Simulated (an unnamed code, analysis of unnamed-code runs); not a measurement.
# V_F (site 2) (+1) in a 24-atom cell of SrMgF4 (Cmc2_1), part 2 of 2

How does the lattice of SrMgF4 (Cmc2_1) respond to V_F (site 2) at charge +1, and which states lie at the filling edge? The model is a cell of 24 host atoms with 1 F taken out.

unnamed code; plane-wave PAW DFT, PBEsol; relaxation and single points of a defect supercell at fixed charge in a uniform background.

So far: Set-up; Geometry, PBEsol.

## (3) Levels and charges at this geometry

Level of this step: plane-wave PAW DFT, PBEsol; single point of a charged defect supercell on the structure relaxed with PBEsol (unnamed code).

Defect states can disperse in a cell of this size, so the energy is taken again at a 2×2×2 shifted mesh, on the relaxed structure. This run also reports how far each state near the gap is spread.

The sampling is now a 2×2×2 shifted mesh.

qp1.point/input.yaml

```yaml
crystal:
  checkpoint: "../qp1.relax_smeared.run"
  host: checkpoint
total_charge: 1
basis:
  ecutwfc: 420
  xc_grid: 2
hamiltonian:
  xc: pbesol
kpoints:
  mp_grid: { grid: [2, 2, 2], shift: [0.5, 0.5, 0.5] }
scf:
  occupations: { method: fermi_dirac, width: 0.01 }
  max_iter: 80
output:
  forces: true
  eigenvalues: true
  charged_corrections:
    epsilon: [2.24, 2.16, 2.21]
    static_epsilon: [7.57, 17.43, 8.17]
    defect_position: [0.419308, 0.191832, 0.677233]
  eigenstates: { localisation: true }
  populations: true
  band_densities: [{ bands: [v1, v1] }, { bands: [c1, c1] }]
  write_density: true
  write_potential: true
  volumetric_format: npy
checkpoint:
  read: "../qp1.relax_smeared.run"
  write: "../qp1.point.run"
  compress: false
  write_wavefunctions: false
  write_every: 100000
```

The run is started by

```sh
> dft run input.yaml --threads 4 --pin off --max-ram 7536MiB --backend cpu --events-out ev --progress --plain --runs-dir out
```

Numbers of over 12 decimals in the logs are rounded to 6 here.

Log:

```text
[...]
crystal.checkpoint: the structure is that of <dir>, a `relax` run, at its step 9: its result, under pbesol at a charge of 1 e; 23 atoms read, 0 with a starting moment; crystal.structure_sha256 for this input is
[...]
Crystal: 23 atoms, lattice volume = 318.992 Å³
Basis set: ecut = 420 eV, 6245 PW (Γ), exchange–correlation on 108×80×108 points (8 copies of the dense FFT grid, shifted against one another)
Bands: 115, of which v1, the nominal top of the filled ones, is band 92 counted from 1 (91 counted from 0)
Symmetry: 1 space group operations
[...]
k-points: 4 of 8 (time reversal used)
[...]
iter 1 solved again at ethr=1.61e-6 eV; its pass at ethr=3.10e-3 eV (dr2=2.96e-3 eV) is discarded
SCF iter   1: F=—  HF=-33673.292334 eV  |F-HF|=—  |Δ(HF+E_count)|=         —  Δρ=1.74e-3  dr2=4.50e-3  ethr=1.61e-6  ⟨swp⟩=6.0  Hψ=3551  notcnv=0
eigensolver tolerance schedule calibrated: the retry pair's looser diagonalisation under-reported the residual by θ = 0.34 (0.10/decade); [...]
[...]
SCF iter   2: F=—  HF=-33673.291402 eV  |F-HF|=—  |Δ(HF+E_count)|=   9.33e-4  Δρ=7.81e-4  dr2=6.17e-4  ethr=1.61e-6  ⟨swp⟩=2.0  Hψ=839  notcnv=0
[...]
SCF iter   7: F=-33673.291284 eV  HF=-33673.291284 eV  |F-HF|=3.94e-8  |Δ(HF+E_count)|=   3.25e-7  Δρ=1.76e-6  dr2=1.64e-8  ethr=5.03e-11  ⟨swp⟩=12.5  Hψ=3788  notcnv=0
SCF 1 converged in 7 iterations: F = -33673.291284 eV  dr2 = 1.64e-8
[...]
SCF converged after 7 iterations
Free energy (F): -33673.291284 eV
[...]
Internal energy: -33673.291284 eV  (E = F + TS)
E sigma→0 (E₀):  -33673.291284 eV
Fermi energy:    6.301488 eV
[...]
--- Forces (eV/Å), atoms counted from 1 ---
  atom   1  Sr     0.01907737    -0.14897951     0.03007918
  atom   2  Sr     0.02937757     0.04546983    -0.01574715
  [... 1 atom left out ...]
  atom   4  Mg    -0.00255011    -0.00100408    -0.03282796
  [... 1 atom left out ...]
  atom   6  F      0.00934385     0.05130353     0.01224931
  [... 1 atom left out ...]
  atom   8  F     -0.06579736    -0.11456345     0.03443193
  atom   9  F      0.00408510     0.00567971     0.01576235
  [... 1 atom left out ...]
  atom  11  F     -0.00453034    -0.04299575    -0.00635756
  [... 1 atom left out ...]
  atom  13  Sr    -0.05740037     0.07437904    -0.00855030
  [... 5 atoms left out ...]
  atom  19  F      0.01125413    -0.03596977    -0.00764435
  atom  20  F      0.04567099    -0.10740842     0.03317542
  [... 2 atoms left out ...]
  atom  23  F     -0.00108224    -0.07370309    -0.00926742
  max |Σ_I F_I| component: 6.46e-5 eV/Å
[...]
F Makov-Payne    = n/a  (the rows are of the electrons' constant alone; dft place-levels tells what screens the charge)
[...]
--- Band table (eV) ---
[...]
[... further k-points left out ...]
--- Löwdin populations: 23 sites ---
  site symbol       q [e]
     0     Sr      8.2392
     1     Sr      8.2278
  [... 1 atom left out ...]
     3     Mg      8.3399
  [... 1 atom left out ...]
     5      F      7.7627
  [... 1 atom left out ...]
     7      F      7.7657
     8      F      7.7671
  [... 1 atom left out ...]
    10      F      7.7681
  [... 1 atom left out ...]
    12     Sr      8.2279
  [... 5 atoms left out ...]
    18      F      7.7655
    19      F      7.7662
  [... 2 atoms left out ...]
    22      F      7.7714
  spilling = 0.006310 (of n_electrons = 184.000000)
--- Band densities, each state counted as filled ---
  window                                       electrons  max residual (eV)  cut levels
  bands: [v1, v1]                               2.000000             3.0e-9           0
  bands: [c1, c1]                               2.000000             1.9e-4           0
```

It took 6.8 s on 4 threads of Intel Xeon Platinum 8259CL at 2.50GHz (Skylake/Cascade Lake), shared host; peak memory 1 GiB; 25 s of CPU time.

Under PBEsol at a 2×2×2 shifted mesh the largest force component on this structure is 0.15 eV/Å, so it isn't at rest in these settings.

From eigenstates.tsv, first k-point; energies on the run's zero. The participation number counts the atoms that a state is spread over, of 23; bands count from 0.

```csv
spin,band,energy (eV),occupation,participation,largest share on,share
both,86,2.506,2.00,13.0,F23,0.12
both,87,2.536,2.00,10.8,F22,0.15
both,88,2.567,2.00,8.1,F10,0.21
both,89,2.647,2.00,9.0,F18,0.19
both,90,2.700,2.00,8.4,F22,0.21
both,91,2.793,2.00,6.6,F10,0.31
both,92,9.969,0.00,13.1,Mg4,0.14
both,93,11.037,0.00,19.8,Sr13,0.09
both,94,11.454,0.00,16.8,Sr2,0.13
both,95,11.820,0.00,11.4,Sr13,0.19
both,96,11.998,0.00,10.4,Sr2,0.20
```

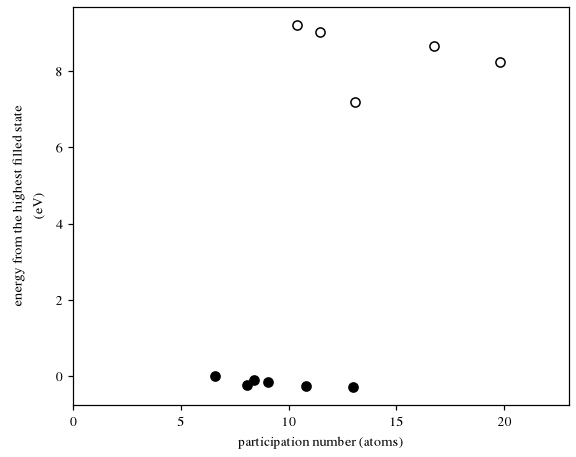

States next to the filling edge at the first k-point: energy against spread. Filled marks are occupied, open marks empty.

Under PBEsol at the first k-point of a 2×2×2 shifted mesh, the highest filled state is spread over 7 of 23 atoms, and the lowest empty one, 7.18 eV above it, is spread over 13 of 23 atoms.

Löwdin populations of the atoms near the centre, and their excess over far atoms of the same element, which can also hold differences between inequivalent host sites (the log counts sites from 0):

```csv
atom,distance from the centre (Å),electrons,excess
Mg4,2.26,8.340,-0.015
F6,2.43,7.763,-0.004
F9,2.54,7.767,0.001
F8,2.54,7.766,-0.001
F20,2.60,7.766,0.000
Sr2,2.64,8.228,-0.010
Sr13,2.66,8.228,-0.010
F23,2.72,7.771,0.005
```

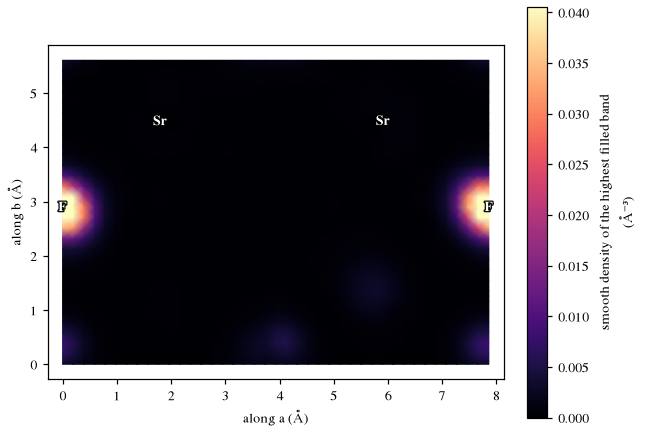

Smooth density of the highest filled band in the ab plane at fractional z = 0.677, through the centre, with atoms of Sr and F within 0.45 Å of it.

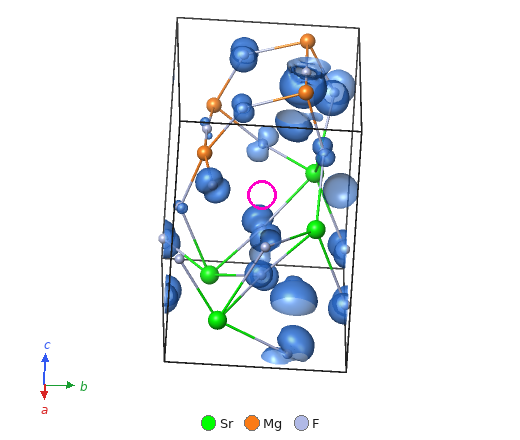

Surface of smooth density of the highest filled band = 0.035 Å⁻³, which holds about 70 % of the integral of its size. A ring marks the centre wherever it is empty.

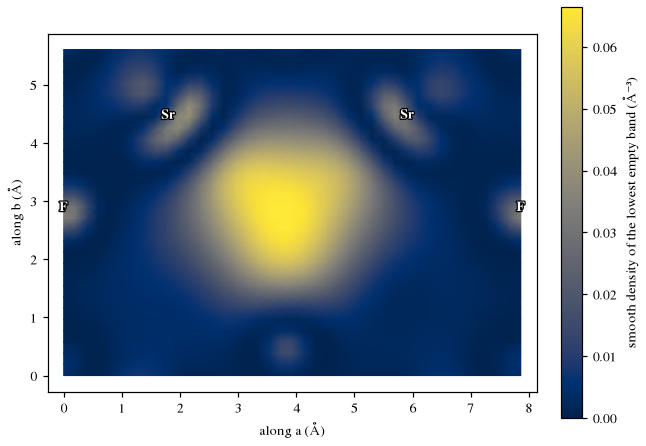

Smooth density of the lowest empty band in the ab plane at fractional z = 0.677, through the centre, with atoms of Sr and F within 0.45 Å of it.

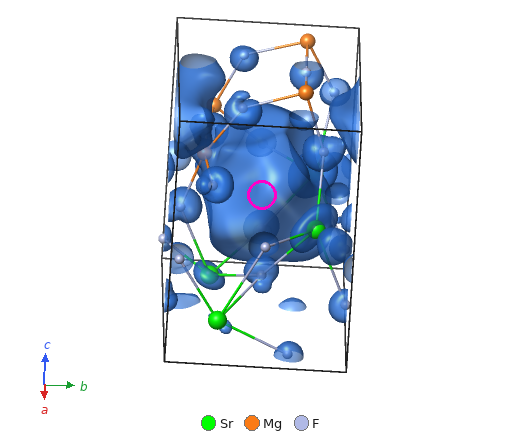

Surface of smooth density of the lowest empty band = 0.0068 Å⁻³, which holds about 70 % of the integral of its size. A ring marks the centre wherever it is empty.

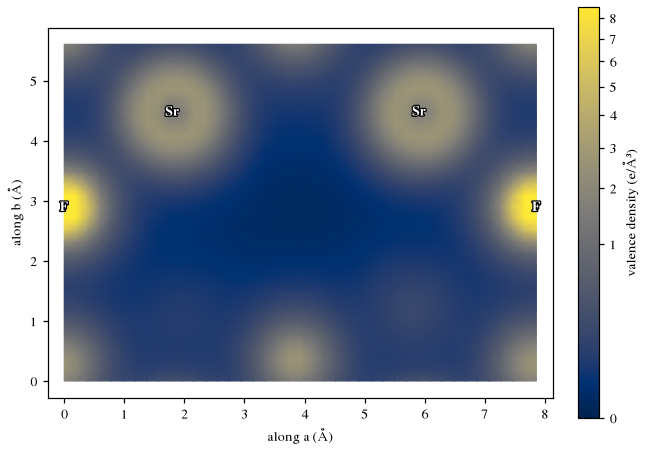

Valence density in the ab plane at fractional z = 0.677, through the centre, with atoms of Sr and F within 0.45 Å of it. It is the smooth field of the valence electrons, not physical close to the nuclei. The colour scale is stretched toward low values.

From the caveats of place-levels on the PBEsol run of this state at a 2×2×2 shifted mesh, each cut to its opening words:

- charge +1: it parts from the run at its places by a charge that spreads by about 1.1 Å along one vector (1 Å or more is wide), by its potential at epsilon [2.24, 2.16, [...]
- charge +1: its alignment with the host at atomic sites is doubtful: the mean over the far sites moves by +0.1559 eV from their farther parts to their nearer, more than [...]

## (4) What came out

| Quantity | Value |
| --- | --- |
| charge | +1 |
| total moment | none, the run has no spin polarisation |
| energy gained in the first finished relaxation of this state as set up | 2.12 eV, from the randomly displaced start |
| largest displacement from the ideal sites | 0.38 Å |
| atoms nearest to the centre | Mg 2.26, F 2.43, F 2.54, F 2.54, F 2.60, Sr 2.64, Sr 2.66 Å |
| highest filled state at the first k-point | spread over 7 of 23 atoms |
| lowest empty state at the first k-point | 7.18 eV above it, spread over 13 of 23 atoms |

What this shows: At charge +1 the cell relaxes by 2.12 eV from its start (a figure that depends in part on that start) in its first finished relaxation; after the last one (PBEsol) atoms stand up to 0.38 Å from the ideal sites; at the first k-point the highest filled state is spread over 7 of 23 atoms and the lowest empty one lies 7.18 eV above it. place-levels (PBEsol) holds charge +1 at 0 μB, and puts (+1/0) at 5.82 eV above the valence top, with a gap of 6.82 eV. The energy fell by 2.121 eV from the randomly displaced start; against the sites as typed, F6 ends farthest off, by 0.38 Å, once the mean shift is taken out. Against a neutral run at the same places, place-levels reads the difference in charge as wide (1.12 Å where it is widest against the cell, wide from 0.97 Å); the carrier so read can be that of either run. What this leaves open: the images are only 5.6 Å apart; PBEsol makes the gap too small and tends to spread out bound carriers; force components of up to 0.15 eV/Å remain in a run at the final settings.

[Logs are printed without paths, hosts, clocks, repeated set-up lines and the standing remarks that a program may print on its own settings, such as how far it seeks lower states.]

[Hosts, paths, dates, database ids (printed as entryN), source tags and the programs' standing remarks are cut or masked in the printed files.]

[A defect's name tells the site on which it was built; relaxed atoms can leave that site.]

[For some hosts the program warned that the k-mesh of the response run may be too coarse for force constants and the static dielectric constant; such warnings are not shown here.]
